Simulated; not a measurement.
The input:

```
crystal:
  lattice:
    - [-1.8858405586, 1.8858405586, 6.1499015743]
    - [1.8858405586, -1.8858405586, 6.1499015743]
    - [1.8858405586, 1.8858405586, -6.1499015743]
  atoms:
    - { symbol: C, position: [0.1559283821, 0.1559283821, 0.0] }
    - { symbol: C, position: [0.8440716179, 0.8440716179, 0.0] }
    - { symbol: Ni, position: [0.0, 0.0, 0.0] }
    - { symbol: Th, position: [0.3539915414, 0.3539915414, 0.0] }
    - { symbol: Th, position: [0.6460084586, 0.6460084586, 0.0] }
basis:
  ecutwfc: 420
  ecutrho_ratio: 4
kpoints:
  mp_grid: { grid: [6, 6, 6] }
hamiltonian:
  xc: pbe
scf:
  occupations: { method: gaussian, width: 0.05 }
  n_extra_bands: 34
output:
  forces: true
  stress: true
  eigenvalues: true
  populations: true
  hubbard: { sites: [{ species: Th, l: f }] }
  dos: { projected: true, de: 0.02 }
  write_density: true
  write_potential: true
  elf: true
  volumetric_format: npy
```

Command:
```bash
dft run input.yaml --threads 8 --pin off --max-ram 12288MiB --backend cpu --events-out ev --progress --plain --runs-dir out
```

Predict the main features of the density of states.

It is a metal. The density of states at the Fermi level isn't well fixed here: it changes fast, and within 0.3 eV it runs from 0.45 to 3.2 per eV and cell. Over the range shown, the centre of the Ni 3d weight lies 1.7 eV below the Fermi level, and about 90 % of the shell is filled. The tallest peak in the window is at 3.4 eV; by projected weight it is Th 5f almost alone.

The run has no spin polarisation, so a magnetic state may lie lower. Spin-orbit coupling is left out, which matters for Th.

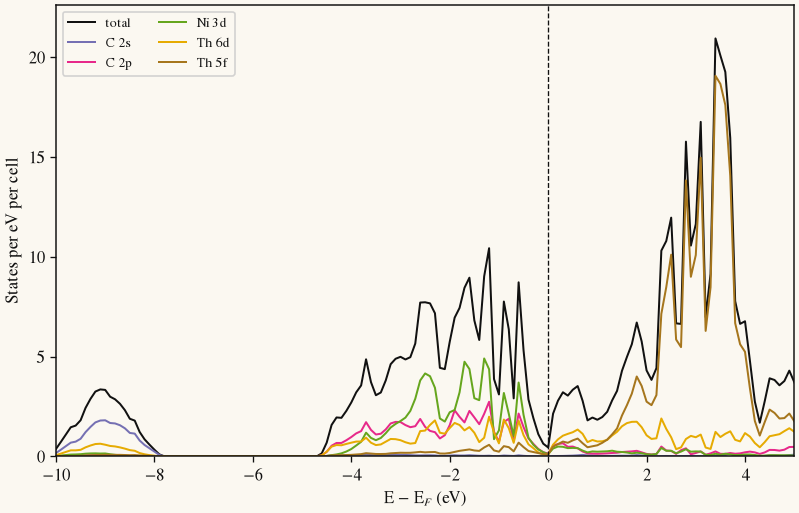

Density of states. Energies are counted from the Fermi level. The partial curves are projected on Löwdin-orthogonalised atomic shells.

Cost: the PBE single point behind this (5 atoms in its input) took 1.6 s on 8 threads of Arm Neoverse V2, with a peak memory of 0.62 GiB. The host was shared, so the time is rough. The program was a development build.
